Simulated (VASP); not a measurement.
# EuZn2P2: the band gap up a ladder of functionals

Wanted: bands and gap of EuZn2P2 from one functional after another. The levels: LDA, PBEsol, r2SCAN, TB-mBJ, AM05, LAK and HSE06. The start is a computed cell from the Materials Project.

Calculated with VASP 6.6.1; PBEsol, DFT+U (Eu f 6 eV), spin-polarised from a ferromagnetic start (one magnetic atom a cell); plane waves and PAW (Eu, Zn, P), in the first sound run; inputs show where later runs differ.

### 1. The structure

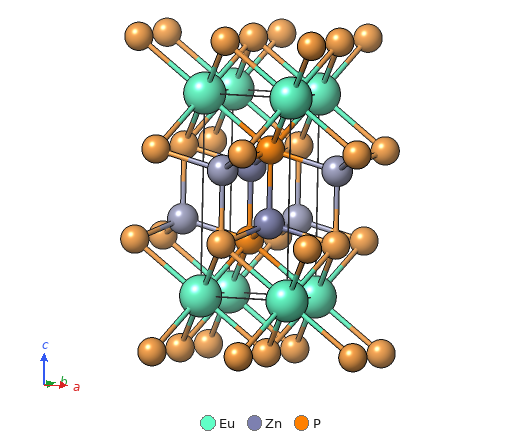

The starting structure, seen slightly off an axis (europium green, zinc blue, phosphorus orange). Some periodic images of atoms are drawn too.

### 2. Magnetic order: ferromagnetic

The properties of a magnet depend on its order, so a few collinear patterns are compared first on the cell as listed, beginning with all moments parallel. PBEsol restores the gradient expansion of exchange and is tuned for the cells of solids. A Hubbard U penalises fractional filling of the localised shell, which semilocal functionals favour.

INCAR reads:

```
SYSTEM = EuZn2P2
PREC = Accurate
ENCUT = 450
EDIFF = 1E-06
NELM = 150
ISMEAR = -1
SIGMA = 0.05
LREAL = .FALSE.
ALGO = Normal
GGA = PS
NBANDS = 39
ISPIN = 2
MAGMOM = 7 0 0 0 0
LDAU = .TRUE.
LDAUTYPE = 2
LDAUL = 3 -1 -1
LDAUU = 6 0 0
LDAUJ = 0 0 0
LDAUPRINT = 1
LASPH = .TRUE.
LMAXMIX = 6
AMIX = 0.2
BMIX = 1E-04
AMIX_MAG = 0.8
BMIX_MAG = 1E-04
LORBIT = 11
LWAVE = .FALSE.
LCHARG = .FALSE.
KPAR = 8
ISIF = 2
```

POSCAR reads:

```
EuZn2P2
1.0
    4.0641881185      0.0000000000      0.0000000000
   -2.0320940593      3.5196901564      0.0000000000
    0.0000000000      0.0000000000      6.9107270400
Eu Zn P
1 2 2
Direct
    0.0000000000      0.0000000000      0.0000000000
    0.6666666700      0.3333333300      0.3659414300
    0.3333333300      0.6666666700      0.6340585700
    0.6666666700      0.3333333300      0.7297661800
    0.3333333300      0.6666666700      0.2702338200
```

KPOINTS reads:

```
Automatic mesh
0
Gamma
6 6 4
0 0 0
```

Potentials, in the order of the species: Eu, Zn and P (PBE family, release 64).

On the command line:

```console
> mpirun -np 8 vasp_std
```

What it wrote:

```text
[banner, memory and clock lines left out]
running    8 mpi-ranks, on    1 nodes
 distrk:  each k-point on    1 cores,    8 groups
 distr:  one band on    1 cores,    1 groups

 POSCAR found type information on POSCAR EuZnP
 POSCAR found :  3 types and       5 ions
|                                                                             |
|           W    W    AA    RRRRR   N    N  II  N    N   GGGG   !!!           |
|           W    W   A  A   R    R  NN   N  II  NN   N  G    G  !!!           |
|           W    W  A    A  R    R  N N  N  II  N N  N  G       !!!           |
|           W WW W  AAAAAA  RRRRR   N  N N  II  N  N N  G  GGG   !            |
|           WW  WW  A    A  R   R   N   NN  II  N   NN  G    G                |
|           W    W  A    A  R    R  N    N  II  N    N   GGGG   !!!           |
|                                                                             |
|     For optimal performance we recommend to set                             |
|       NCORE = 2 up to number-of-cores-per-socket                            |
|     NCORE specifies how many cores store one orbital (NPAR=cpu/NCORE).      |
|     This setting can greatly improve the performance of VASP for DFT.       |
|     The default, NCORE=1 might be grossly inefficient on modern             |
|     multi-core architectures or massively parallel machines. Do your        |
|     Unfortunately you need to use the default for GW and RPA                |
|     calculations (for HF NCORE is supported but not extensively tested      |
|     yet).                                                                   |
|                                                                             |

|                                                                             |
|               ----> ADVICE to this user running VASP <----                  |
|                                                                             |
|     You enforced a specific xc type in the INCAR file but a different       |
|     [... a line on the potential file left out ...]
|     I HOPE YOU KNOW WHAT YOU ARE DOING!                                     |
|                                                                             |

 LDA part: xc-table for (Slater+PW92), standard interpolation
 POSCAR, INCAR and KPOINTS ok, starting setup
 FFT: planning ... GRIDC
 FFT: planning ... GRID_SOFT
 FFT: planning ... GRID
 WAVECAR not read
 entering main loop
       N       E                     dE             d eps       ncg     rms          rms(c)
DAV:   1     0.327673911844E+03    0.32767E+03   -0.19055E+04  5260   0.421E+03
DAV:   2     0.331578787404E+02   -0.29452E+03   -0.25883E+03  5122   0.473E+02
DAV:   3    -0.190939812920E+02   -0.52252E+02   -0.51046E+02  4807   0.149E+02
DAV:   4    -0.240019908629E+02   -0.49080E+01   -0.48805E+01  6488   0.395E+01
DAV:   5    -0.248748472292E+02   -0.87286E+00   -0.87199E+00  7027   0.124E+01    0.361E+01
DAV:   6    -0.292914955268E+02   -0.44166E+01   -0.35477E+00  6499   0.366E+01    0.200E+01
DAV:   7    -0.292723875493E+02    0.19108E-01   -0.19448E+00  6265   0.164E+01    0.133E+01
DAV:   8    -0.292431804177E+02    0.29207E-01   -0.50309E-01  6182   0.969E+00    0.996E+00
DAV:   9    -0.292457777666E+02   -0.25973E-02   -0.74309E-02  6958   0.232E+00    0.505E+00
DAV:  10    -0.292463576878E+02   -0.57992E-03   -0.19790E-02  5998   0.181E+00    0.225E+00
DAV:  11    -0.292420524723E+02    0.43052E-02   -0.14948E-02  6100   0.166E+00    0.599E-01
DAV:  12    -0.292417482540E+02    0.30422E-03   -0.25900E-03  5526   0.263E-01    0.381E-01
DAV:  13    -0.292417263415E+02    0.21912E-04   -0.77693E-04  6219   0.156E-01    0.276E-01
DAV:  14    -0.292417595106E+02   -0.33169E-04   -0.14425E-04  5830   0.802E-02    0.202E-01
DAV:  15    -0.292417509558E+02    0.85547E-05   -0.54151E-05  6415   0.630E-02    0.630E-02
DAV:  16    -0.292417466314E+02    0.43245E-05   -0.26989E-05  5823   0.571E-02    0.245E-02
DAV:  17    -0.292417467977E+02   -0.16632E-06   -0.77557E-06  5578   0.231E-02
   1 F= -.29241747E+02 E0= -.29240943E+02  d E =-.160832E-02  mag=     6.9999
```

Wall time 24 s (8 MPI ranks of AMD EPYC 9R45, shared host); peak memory 2.5 GiB.

Lines that name or quote the potential files are left out of all logs, and their timing lines are given in words.

Parts of OUTCAR (step 2):

```text
ion  position               nearest neighbor table
   1  0.000  0.000  0.000-   4 3.00   5 3.00   4 3.00   5 3.00   4 3.00   5 3.00
   2  0.667  0.333  0.366-   5 2.44   5 2.44   5 2.44   4 2.51   3 2.99   3 2.99   3 2.99
   3  0.333  0.667  0.634-   4 2.44   4 2.44   4 2.44   5 2.51   2 2.99   2 2.99   2 2.99
   4  0.667  0.333  0.730-   3 2.44   3 2.44   3 2.44   2 2.51   1 3.00   1 3.00   1 3.00
   5  0.333  0.667  0.270-   2 2.44   2 2.44   2 2.44   3 2.51   1 3.00   1 3.00   1 3.00

  LATTYP: Found a hexagonal cell.
 ALAT       =     4.0641881185
 C/A-ratio  =     1.7003954636

 Subroutine GETGRP returns: Found 12 space group operations
 (whereof 12 operations were pure point group operations)

The static configuration has the point symmetry D_3d.

 Found     24 irreducible k-points:

   k-points           NKPTS =     24   k-points in BZ     NKDIM =     24   number of bands    NBANDS=     39

   dimension x,y,z NGX =    28 NGY =   28 NGZ =   48
   dimension x,y,z NGXF=    56 NGYF=   56 NGZF=   96

   ENCUT  =  450.0 eV  33.07 Ry    5.75 a.u.   7.03  7.03 11.95*2*pi/ulx,y,z

   NELECT =      51.0000    total number of electrons

 k-points in reciprocal lattice and weights: Automatic mesh
   0.00000000  0.00000000  0.00000000       0.007
   0.16666667  0.00000000  0.00000000       0.042
   0.33333333 -0.00000000  0.00000000       0.042
   0.50000000  0.00000000  0.00000000       0.021
   0.16666667  0.16666667  0.00000000       0.042
   0.33333333  0.16666667  0.00000000       0.083
   0.33333333  0.33333333  0.00000000       0.014
   0.00000000  0.00000000  0.25000000       0.014
   0.16666667  0.00000000  0.25000000       0.042
[...]
0.33333333  0.16666667  0.50000000       0.083
   0.33333333  0.33333333  0.50000000       0.014

atom =   1  type =  1  l = 3

 onsite density matrix

spin component  1

  0.9689  0.0000  0.0000 -0.0006  0.0000  0.0000  0.0000
  0.0000  0.9712  0.0000  0.0000  0.0041  0.0000  0.0000
  0.0000  0.0000  0.9690  0.0000 -0.0000  0.0041 -0.0000
 -0.0006  0.0000  0.0000  0.9746  0.0000  0.0000  0.0000
  0.0000  0.0041 -0.0000  0.0000  0.9690 -0.0000  0.0000
  0.0000  0.0000  0.0041  0.0000 -0.0000  0.9712 -0.0000
  0.0000  0.0000 -0.0000  0.0000  0.0000 -0.0000  0.9740

spin component  2

  0.0013  0.0000  0.0000  0.0011  0.0000  0.0000 -0.0000
  0.0000  0.0027 -0.0000  0.0000 -0.0004 -0.0000 -0.0000
  0.0000 -0.0000  0.0013  0.0000 -0.0000 -0.0004 -0.0000
  0.0011  0.0000  0.0000  0.0012  0.0000  0.0000 -0.0000
  0.0000 -0.0004 -0.0000  0.0000  0.0013  0.0000  0.0000
  0.0000 -0.0000 -0.0004  0.0000  0.0000  0.0027  0.0000
 -0.0000 -0.0000 -0.0000 -0.0000  0.0000  0.0000  0.0007

 occupancies and eigenvectors

  o =  0.0002  v =  0.0000  0.0000  0.0000  0.0000  0.0000  0.0000  0.0000  0.6849  0.0000 -0.0000 -0.7287 -0.0000  0.0000 -0.0000      0.0000  0.0000  0.0000  0.0000  0.0000  0.0000  0.0000  0.0000  0.0000  0.0000  0.0000  0.0000  0.0000  0.0000
  o =  0.0007  v =  0.0000  0.0000  0.0000  0.0000  0.0000  0.0000  0.0000  0.0000 -0.0000  0.0000 -0.0000 -0.0000  0.0000  1.0000      0.0000  0.0000  0.0000  0.0000  0.0000  0.0000  0.0000  0.0000  0.0000  0.0000  0.0000  0.0000  0.0000  0.0000
  o =  0.0012  v =  0.0000  0.0000  0.0000  0.0000  0.0000  0.0000  0.0000 -0.0000  0.2266  0.5392 -0.0000  0.7965  0.1534 -0.0000      0.0000  0.0000  0.0000  0.0000  0.0000  0.0000  0.0000  0.0000  0.0000  0.0000  0.0000  0.0000  0.0000  0.0000
  o =  0.0012  v =  0.0000  0.0000  0.0000  0.0000  0.0000  0.0000  0.0000 -0.0000  0.1534 -0.7965 -0.0000  0.5392 -0.2266  0.0000      0.0000  0.0000  0.0000  0.0000  0.0000  0.0000  0.0000  0.0000  0.0000  0.0000  0.0000  0.0000  0.0000  0.0000
  o =  0.0023  v =  0.0000  0.0000  0.0000  0.0000  0.0000  0.0000  0.0000  0.7287 -0.0000  0.0000  0.6849  0.0000 -0.0000 -0.0000      0.0000  0.0000  0.0000  0.0000  0.0000  0.0000  0.0000  0.0000  0.0000  0.0000  0.0000  0.0000  0.0000  0.0000
  o =  0.0028  v =  0.0000  0.0000  0.0000  0.0000  0.0000  0.0000  0.0000 -0.0000 -0.7864  0.1575 -0.0000  0.2237 -0.5538 -0.0000      0.0000  0.0000  0.0000  0.0000  0.0000  0.0000  0.0000  0.0000  0.0000  0.0000  0.0000  0.0000  0.0000  0.0000
  o =  0.0028  v =  0.0000  0.0000  0.0000  0.0000  0.0000  0.0000  0.0000  0.0000  0.5538  0.2237  0.0000 -0.1575 -0.7864 -0.0000      0.0000  0.0000  0.0000  0.0000  0.0000  0.0000  0.0000  0.0000  0.0000  0.0000  0.0000  0.0000  0.0000  0.0000
  o =  0.9658  v = -0.0000 -0.5050  0.4438  0.0000  0.6570 -0.3411  0.0000  0.0000  0.0000  0.0000  0.0000  0.0000  0.0000  0.0000      0.0000  0.0000  0.0000  0.0000  0.0000  0.0000  0.0000  0.0000  0.0000  0.0000  0.0000  0.0000  0.0000  0.0000
  o =  0.9658  v =  0.0000  0.3411  0.6570 -0.0000 -0.4438 -0.5050  0.0000  0.0000  0.0000  0.0000  0.0000  0.0000  0.0000  0.0000      0.0000  0.0000  0.0000  0.0000  0.0000  0.0000  0.0000  0.0000  0.0000  0.0000  0.0000  0.0000  0.0000  0.0000
  o =  0.9688  v =  0.9946 -0.0000  0.0000  0.1040  0.0000 -0.0000 -0.0000  0.0000  0.0000  0.0000  0.0000  0.0000  0.0000  0.0000      0.0000  0.0000  0.0000  0.0000  0.0000  0.0000  0.0000  0.0000  0.0000  0.0000  0.0000  0.0000  0.0000  0.0000
  o =  0.9740  v = -0.0000  0.0000 -0.0000  0.0000  0.0000 -0.0000 -1.0000  0.0000  0.0000  0.0000  0.0000  0.0000  0.0000  0.0000      0.0000  0.0000  0.0000  0.0000  0.0000  0.0000  0.0000  0.0000  0.0000  0.0000  0.0000  0.0000  0.0000  0.0000
  o =  0.9743  v =  0.0000  0.6570  0.3411 -0.0000  0.5050  0.4438 -0.0000  0.0000  0.0000  0.0000  0.0000  0.0000  0.0000  0.0000      0.0000  0.0000  0.0000  0.0000  0.0000  0.0000  0.0000  0.0000  0.0000  0.0000  0.0000  0.0000  0.0000  0.0000
  o =  0.9743  v = -0.0000 -0.4438  0.5050  0.0000 -0.3411  0.6570 -0.0000  0.0000  0.0000  0.0000  0.0000  0.0000  0.0000  0.0000      0.0000  0.0000  0.0000  0.0000  0.0000  0.0000  0.0000  0.0000  0.0000  0.0000  0.0000  0.0000  0.0000  0.0000
  o =  0.9746  v = -0.1040  0.0000  0.0000  0.9946  0.0000  0.0000  0.0000  0.0000  0.0000  0.0000  0.0000  0.0000  0.0000  0.0000      0.0000  0.0000  0.0000  0.0000  0.0000  0.0000  0.0000  0.0000  0.0000  0.0000  0.0000  0.0000  0.0000  0.0000

 average (electrostatic) potential at core
       1 -36.5582       2 -35.4525       3 -35.4525       4 -84.0845       5 -84.0845

 E-fermi :   4.2240

 spin component 1
 k-point     1 :       0.0000    0.0000    0.0000
  band No.  band energies     occupation
    ...
     25       3.0163      1.00000
     26       3.0883      1.00000
     27       4.1192      0.89056
     28       4.2025      0.60594
     29       4.2025      0.60594
     30       4.8719      0.00000
     31       5.1454      0.00000
     32       5.7295      0.00000
     33       6.3111      0.00000
     34       6.3111      0.00000
    ...

 k-point     2 :       0.1667    0.0000    0.0000
  band No.  band energies     occupation
    ...
     25       3.0242      1.00000
     26       3.1045      1.00000
     27       3.2215      1.00000
     28       3.6251      0.99999
     29       3.6595      0.99999
     30       5.2485      0.00000
     31       5.7740      0.00000
     32       6.6701      0.00000
     33       7.0204      0.00000
     34       7.0975      0.00000
    ...

 k-point     3 :       0.3333   -0.0000    0.0000
  band No.  band energies     occupation
    ...
     25       3.0080      1.00000
     26       3.0512      1.00000
     27       3.0732      1.00000
     28       3.1935      1.00000
     29       3.2256      1.00000
     30       4.5924      0.00063
     31       6.5571      0.00000
     32       7.2840      0.00000
     33       7.7087      0.00000
     34       7.9554      0.00000
    ...

 k-point     4 :       0.5000    0.0000    0.0000
  band No.  band energies     occupation
    ...
     25       3.0042      1.00000
     26       3.0323      1.00000
     27       3.0410      1.00000
     28       3.1139      1.00000
     29       3.1933      1.00000
     30       4.2935      0.19935
     31       6.6272      0.00000
     32       7.0202      0.00000
     33       8.5231      0.00000
     34       9.2196      0.00000
    ...

 k-point     5 :       0.1667    0.1667    0.0000
  band No.  band energies     occupation
    ...
     25       3.0355      1.00000
     26       3.0653      1.00000
     27       3.0908      1.00000
     28       3.1079      1.00000
     29       3.4439      1.00000
     30       5.6206      0.00000
     31       6.2211      0.00000
     32       6.8757      0.00000
     33       7.5999      0.00000
     34       7.6760      0.00000
    ...

 k-point     6 :       0.3333    0.1667    0.0000
  band No.  band energies     occupation
    ...
     25       3.0091      1.00000
     26       3.0356      1.00000
     27       3.0476      1.00000
     28       3.0653      1.00000
     29       3.1302      1.00000
     30       5.7134      0.00000
     31       6.7481      0.00000
     32       7.1391      0.00000
     33       7.8180      0.00000
     34       8.3304      0.00000
    ...

  Total       -0.9633941     -0.9633941     -0.7335438      0.0000000      0.0000000     -0.0000000
  in kB      -15.6139431    -15.6139431    -11.8887081      0.0000000      0.0000000     -0.0000000
  external PRESSURE =     -14.3721981 kB  Pullay stress =       0.0000000 kB

  energy-cutoff  :      450.00
  volume of cell :       98.86
      direct lattice vectors                 reciprocal lattice vectors
     4.064188118  0.000000000  0.000000000     0.246051603  0.142057959  0.000000000
    -2.032094059  3.519690156  0.000000000     0.000000000  0.284115918  0.000000000
     0.000000000  0.000000000  6.910727040     0.000000000  0.000000000  0.144702575

 POSITION                                       TOTAL-FORCE (eV/Angst)
 -----------------------------------------------------------------------------------
      0.00000      0.00000      0.00000         0.000000      0.000000      0.000000
      2.03209      1.17323      2.52892         0.000000     -0.000000      0.052793
     -0.00000      2.34646      4.38181        -0.000000      0.000000     -0.052793
      2.03209      1.17323      5.04321         0.000000      0.000000     -0.000820
     -0.00000      2.34646      1.86751        -0.000000     -0.000000      0.000820
 -----------------------------------------------------------------------------------
    total drift:                               -0.000000      0.000000      0.000000

  FREE ENERGIE OF THE ION-ELECTRON SYSTEM (eV)
  ---------------------------------------------------
  free  energy   TOTEN  =       -29.2417467977 eV

  energy  without entropy=      -29.2401384812  energy(sigma->0) =      -29.24094264

 total charge
# of ion       s       p       d       f       tot
--------------------------------------------------
    1        2.030   5.745   0.316   6.800  14.892
    2        0.548   0.491   9.758   0.000  10.797
    3        0.548   0.491   9.758   0.000  10.797
    4        1.015   1.505   0.000   0.000   2.520
    5        1.015   1.505   0.000   0.000   2.520
--------------------------------------------------
tot          5.156   9.737  19.832   6.800  41.526

 magnetization (x)
# of ion       s       p       d       f       tot
--------------------------------------------------
    1       -0.011  -0.101   0.058   6.779   6.725
    2       -0.002  -0.003  -0.001   0.000  -0.005
    3       -0.002  -0.003  -0.001   0.000  -0.005
    4       -0.005  -0.021   0.000   0.000  -0.026
    5       -0.005  -0.021   0.000   0.000  -0.026
--------------------------------------------------
tot         -0.025  -0.149   0.056   6.779   6.661

[... 6 further parts left out ...]
```

The gap is read on the k-mesh alone, so it is an upper bound where the band edges lie off the mesh. The gap is under twice the smearing width, so the edge states are partly filled and the run can't tell a small gap from a semimetal. Direct gaps are counted within one spin. The PAW data sets were made with PBE, which is usual practice but a small mismatch for other functionals.

This step gave:

* SCF cycles: 17
* electrons: 51
* bands: 39
* irreducible k-points: 24
* symmetry operations: 12
* free energy (TOTEN): -29.24 eV
* energy at zero smearing: -29.24 eV
* Fermi energy: 4.224 eV
* pressure: -1.437 GPa
* moment of the cell, from the last line of the log: 7.000 μB
* metallic: no
* valence top at k: 0, 0, 0
* conduction bottom at k: 0.5, 0, 0
* least direct gap on the k-mesh, within one spin: 0.6694 eV
* gap on the k-mesh: 0.09100 eV

Spin moment in the PAW sphere by atom:

```tsv
atom	spin moment in the PAW sphere (μB)
Eu1	6.72
Zn2	-0.01
Zn3	-0.01
P4	-0.03
P5	-0.03
```

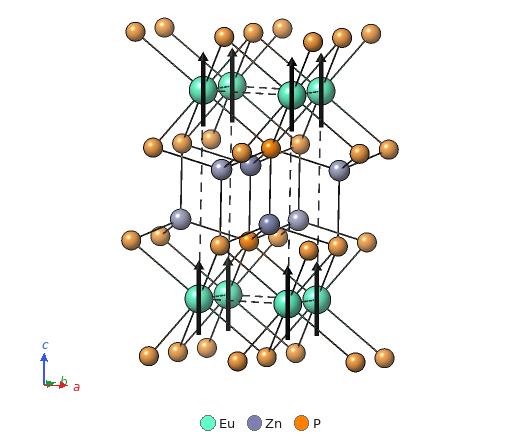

Spin moment in the PAW sphere as arrows, the longest 6.72 μB. Up and down stand for the sign. Arrows give size and sign along the axis of quantisation, drawn up and down the page. Some periodic images of atoms are drawn too.

Force by atom:

```tsv
atom	x (eV/Å)	y (eV/Å)	z (eV/Å)	size
Eu1	0.0000	0.0000	0.0000	0.0000
Zn2	0.0000	0.0000	0.0528	0.0528
Zn3	0.0000	0.0000	-0.0528	0.0528
P4	0.0000	0.0000	-0.0008	0.0008
P5	0.0000	0.0000	0.0008	0.0008
```

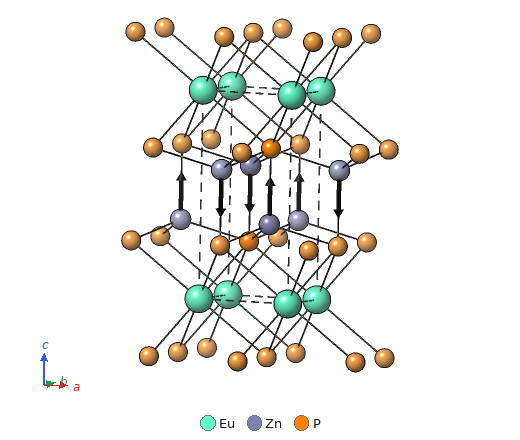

Force as arrows, the longest 0.0528 eV/Å. Some periodic images of atoms are drawn too.

The run ends ferromagnetic with a largest moment of 6.72 μB, and the mesh shows a gap of 0.09 eV.

[end of part 1 of 8]

[Lines on the potential files, build, host, timing and source positions are cut from VASP's logs without a mark.]

[Logs are printed without paths, hosts, clocks, repeated set-up lines and the standing remarks that a program may print on its own settings, such as how far it seeks lower states.]

[Hosts, paths, dates, database ids (printed as entryN), source tags and the programs' standing remarks are cut or masked in the printed files.]

[A measured line is paired with the nearest computed mode of its activity, which favours agreement.]

[In band tables of VASP the shares of atoms and orbitals are scaled to a sum of 1 inside the atoms' spheres.]
